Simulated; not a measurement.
# Charge state −1 of Li_Ca in CaO (Fm-3m), part 2 of 2

Wanted: the geometry of Li_Ca at charge −1 in CaO (Fm-3m), and the states that it brings. We take a cell of 54 host atoms with 1 Ca taken out and 1 Li put in.

Plane-wave PAW DFT, r2SCAN; relaxation and single points of a defect supercell at fixed charge in a uniform background.

So far: The starting structure; Relaxing the atoms, r2SCAN.

### Step 3. Levels and charges at this geometry

Level of this step: plane-wave PAW DFT, r2SCAN; single point of a charged defect supercell on the structure relaxed with r2SCAN; PAW set soft_1.

Defect states can disperse in a cell of this size, so the energy is taken again at a 2×2×2 shifted mesh, on the relaxed structure. This run also reports how far each state near the gap is spread.

The sampling is now a 2×2×2 shifted mesh.

Contents of qm1.point/input.yaml:

```yaml
crystal:
  checkpoint: "../qm1.relax.run"
  host: checkpoint
total_charge: -1
basis:
  ecutwfc: 500
  xc_grid: 2
hamiltonian:
  xc: r2scan
  pseudopotentials: { kind: paw, paw: { folder: soft_1 } }
kpoints:
  mp_grid: { grid: [2, 2, 2], shift: [0.5, 0.5, 0.5] }
scf:
  occupations: { method: fermi_dirac, width: 0.01 }
  max_iter: 60
output:
  forces: true
  eigenvalues: true
  charged_corrections:
    epsilon: 3.85
    static_epsilon: 16.67
    defect_position: [0.666667, 0.666667, 0.333333]
  eigenstates: { localisation: true }
  populations: true
  band_densities: [{ bands: [v1, v1] }, { bands: [c1, c1] }]
  write_density: true
  write_potential: true
  volumetric_format: npy
  elf: true
checkpoint:
  read: "../qm1.relax.run"
  write: "../qm1.point.run"
  compress: false
  write_wavefunctions: false
  write_every: 100000
```

Command:

```
$ dft run input.yaml --threads 4 --pin off --max-ram 15073MiB --backend cpu --events-out ev --progress --plain --runs-dir out
```

Numbers of over 12 decimals in the logs are rounded to 6 here.

Output:

```text
[...]
crystal.checkpoint: the structure is that of <dir>, a `relax` run, at its step 5: its result, under r2scan at a charge of -1 e; 54 atoms read, 0 with a starting moment; crystal.structure_sha256 for this input is
[...]
Crystal: 54 atoms, lattice volume = 744.345 Å³
Basis set: ecut = 500 eV, 18883 PW (Γ), exchange–correlation on 150×150×150 points (8 copies of the dense FFT grid, shifted against one another)
Bands: 267, of which v1, the nominal top of the filled ones, is band 213 counted from 1 (212 counted from 0)
Symmetry: 1 space group operations
[...]
k-points: 4 of 8 (time reversal used)
[...]
SCF iter   6: F=-63012.180223 eV  HF=-63012.180223 eV  |F-HF|=1.99e-8  |Δ(HF+E_count)|=   7.80e-9  Δρ=2.25e-6  dr2=2.90e-8  dr2_τ=4.26e-9  ethr=2.35e-11  ⟨swp⟩=20.5  Hψ=8026  notcnv=0
SCF 1 converged in 6 iterations: F = -63012.180223 eV  dr2 = 2.90e-8
[...]
SCF converged after 6 iterations
Free energy (F): -63012.180223 eV
[...]
Internal energy: -63012.180223 eV  (E = F + TS)
E sigma→0 (E₀):  -63012.180223 eV
Fermi energy:    9.383649 eV
[...]
--- Forces (eV/Å), atoms counted from 1 ---
  atom   1  Ca     0.00307352     0.00022235    -0.00032555
  atom   2  O      0.00345500     0.00193968     0.00091605
  [... 25 atoms left out ...]
  atom  28  O      0.00281918     0.00385761     0.00702364
  [... 3 atoms left out ...]
  atom  32  O      0.00325992     0.00266380     0.00550112
  [... 1 atom left out ...]
  atom  34  O      0.00017681    -0.00109696    -0.00106923
  atom  35  Ca     0.00543975    -0.00004478    -0.00674110
  [... 8 atoms left out ...]
  atom  44  O      0.00258844    -0.00020997     0.00274668
  atom  45  Ca    -0.00637454    -0.00124893    -0.01009104
  atom  46  O     -0.00308485    -0.00217304    -0.00447742
  atom  47  Ca    -0.00092859     0.00560364    -0.00511193
  [... 2 atoms left out ...]
  atom  50  O     -0.00169537    -0.00352644    -0.00074267
  atom  51  Li     0.00066434     0.00044785     0.00153021
  [... 3 atoms left out ...]
  max |Σ_I F_I| component: 5.34e-2 eV/Å
--- Charged-cell corrections in eV (Makov–Payne, q = -1.000 e, ε = 3.850 of the electrons, 16.670 with the ions) ---
[...]
E_corr1          = +0.595995  (monopole, q²α_M/2εL)
  F Makov-Payne    = n/a  (the rows are of the electrons' constant alone; dft place-levels tells what screens the charge)
[...]
--- Band table (eV) ---
[...]
[... further k-points left out ...]
--- Löwdin populations: 54 sites ---
  site symbol       q [e]
     0     Ca      8.3399
     1      O      7.3711
  [... 25 atoms left out ...]
    27      O      7.3619
  [... 3 atoms left out ...]
    31      O      7.3618
  [... 1 atom left out ...]
    33      O      7.3618
    34     Ca      8.3358
  [... 8 atoms left out ...]
    43      O      7.3619
    44     Ca      8.3357
    45      O      7.3619
    46     Ca      8.3357
  [... 2 atoms left out ...]
    49      O      7.3618
    50     Li      2.3314
  [... 3 atoms left out ...]
  spilling = 0.018558 (of n_electrons = 426.000000)
--- Band densities, each state counted as filled ---
  window                                       electrons  max residual (eV)  cut levels
  bands: [v1, v1]                               2.000000             1.1e-9           1
  bands: [c1, c1]                               2.000000             6.8e-5           0
```

Elapsed: 95 s, on 4 threads of Intel Xeon Platinum 8259CL at 2.50GHz (Skylake/Cascade Lake), shared host; peak memory 4.7 GiB.

Under r2SCAN at a 2×2×2 shifted mesh the largest force component on this structure is 0.01 eV/Å.

From eigenstates.tsv, first k-point; energies on the run's zero. The participation number counts the atoms that a state is spread over, of 54; bands count from 0.

| spin | band | energy (eV) | occupation | participation | largest share on | share |
| --- | --- | --- | --- | --- | --- | --- |
| both | 207 | 6.814 | 2.00 | 20.9 | O46 | 0.06 |
| both | 208 | 6.857 | 2.00 | 12.1 | O28 | 0.17 |
| both | 209 | 6.857 | 2.00 | 12.0 | O44 | 0.18 |
| both | 210 | 6.932 | 2.00 | 27.8 | O46 | 0.05 |
| both | 211 | 7.099 | 2.00 | 24.9 | O28 | 0.07 |
| both | 212 | 7.100 | 2.00 | 24.9 | O46 | 0.07 |
| both | 213 | 11.902 | 0.00 | 43.9 | Ca5 | 0.03 |
| both | 214 | 11.904 | 0.00 | 43.7 | Ca27 | 0.03 |
| both | 215 | 11.904 | 0.00 | 43.6 | Ca21 | 0.03 |
| both | 216 | 12.397 | 0.00 | 43.1 | Ca19 | 0.04 |
| both | 217 | 12.400 | 0.00 | 42.6 | Ca1 | 0.04 |

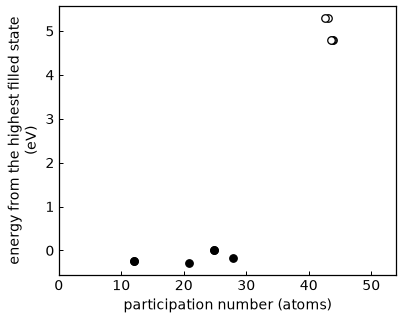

States next to the filling edge at the first k-point: energy against spread. Filled marks are occupied, open marks empty.

Under r2SCAN at the first k-point of a 2×2×2 shifted mesh, the highest filled state is spread over 25 of 54 atoms, and the lowest empty one, 4.80 eV above it, is spread over 44 of 54 atoms.

Löwdin populations of the atoms near the centre, and their excess over far atoms of the same element, which can also hold differences between inequivalent host sites (the log counts sites from 0):

```
atom  distance from the centre (Å)  electrons  excess
Li51                          0.02      2.331       -
 O28                          2.44      7.362  -0.009
 O34                          2.44      7.362  -0.009
 O46                          2.44      7.362  -0.009
 O32                          2.45      7.362  -0.009
 O44                          2.45      7.362  -0.009
 O50                          2.45      7.362  -0.009
Ca47                          3.33      8.336  -0.003
```

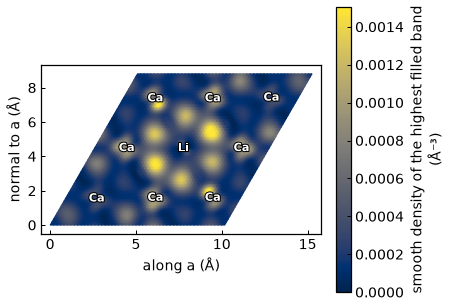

Smooth density of the highest filled band in the ac plane at fractional y = 0.667, through the centre, with atoms of Ca and Li within 0.45 Å of it.

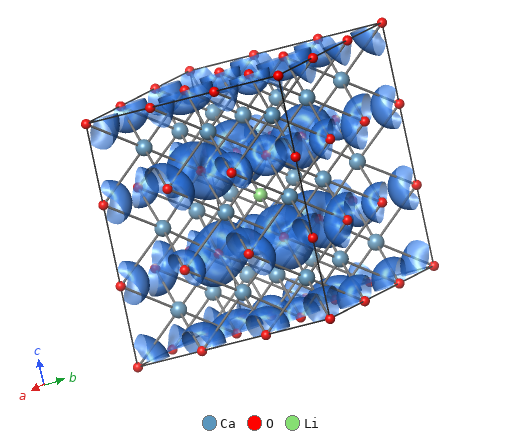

Surface of smooth density of the highest filled band = 0.0075 Å⁻³, which holds about 70 % of the integral of its size. Bonds to atoms that aren't drawn are left out.

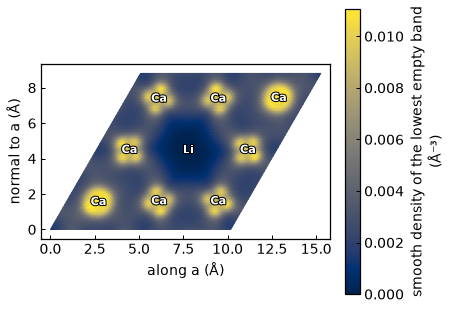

Smooth density of the lowest empty band in the ac plane at fractional y = 0.667, through the centre, with atoms of Ca and Li within 0.45 Å of it.

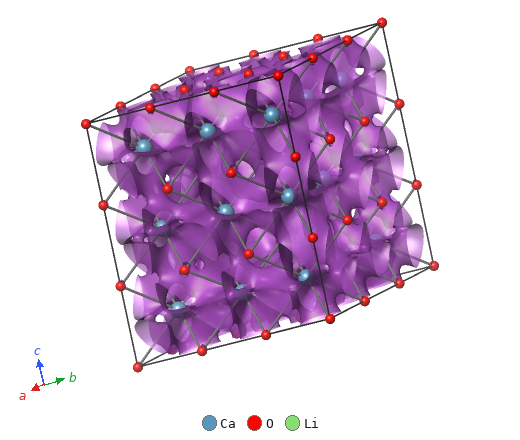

Surface of smooth density of the lowest empty band = 0.0026 Å⁻³, which holds about 70 % of the integral of its size. Bonds to atoms that aren't drawn are left out.

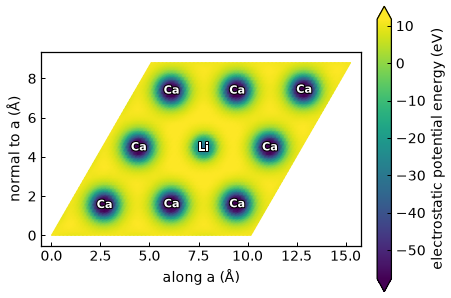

Electrostatic potential energy in the ac plane at fractional y = 0.667, through the centre, with atoms of Ca and Li within 0.45 Å of it. With pseudopotentials it is smooth inside the atoms' cores, unlike the true potential.

From the caveats of place-levels on the r2SCAN run of this state at a 2×2×2 shifted mesh, each cut to its opening words:

- charge −1: it parts from the run at its places by a charge that spreads by about 3.9 Å along one vector (1.4 Å or more is wide), by its potential at epsilon 3.85, taken [...]
- charge −1: its alignment with the host at atomic sites is doubtful: the cell is too small to show whether the defect's potential has decayed: take a larger one

### Step 4. Results

```yaml
charge: −1
total_moment: none, the run has no spin polarisation
energy_gained_in_the_first_finished_relaxation_of_this_state_as_set_up: 0.77 eV, from the randomly displaced start
largest_displacement_from_the_ideal_sites: 0.05 Å
neighbours_of_li51: O 2.43, O 2.44, O 2.44, O 2.46, O 2.46, O 2.46 Å
move_of_li51_off_its_site: 0.01 Å
highest_filled_state_at_the_first_k_point: spread over 25 of 54 atoms
lowest_empty_state_at_the_first_k_point: 4.80 eV above it, spread over 44 of 54 atoms
```

At charge −1 the cell relaxes by 0.77 eV from its start (a figure that depends in part on that start) in its first finished relaxation; after the last one (r2SCAN) atoms stand up to 0.05 Å from the ideal sites; at the first k-point the highest filled state is spread over 25 of 54 atoms and the lowest empty one lies 4.80 eV above it. place-levels (r2SCAN) holds charge −1 at 0 μB, and puts (0/−1) at 0.04 eV above the valence top, with a gap of 4.20 eV. The energy fell by 0.774 eV from the randomly displaced start; against the sites as typed, O28 ends farthest off, by 0.05 Å, once the mean shift is taken out. Against a neutral run at the same places, place-levels reads the difference in charge as wide (3.87 Å where it is widest against the cell, wide from 1.44 Å); the carrier so read can be that of either run. Limits: r2SCAN makes the gap too small and tends to spread out bound carriers.

[Logs are printed without paths, hosts, clocks, repeated set-up lines and the standing remarks that a program may print on its own settings, such as how far it seeks lower states.]

[Hosts, paths, dates, database ids (printed as entryN), source tags and the programs' standing remarks are cut or masked in the printed files.]

[A defect's name tells the site on which it was built; relaxed atoms can leave that site.]

[For some hosts the program warned that the k-mesh of the response run may be too coarse for force constants and the static dielectric constant; such warnings are not shown here.]
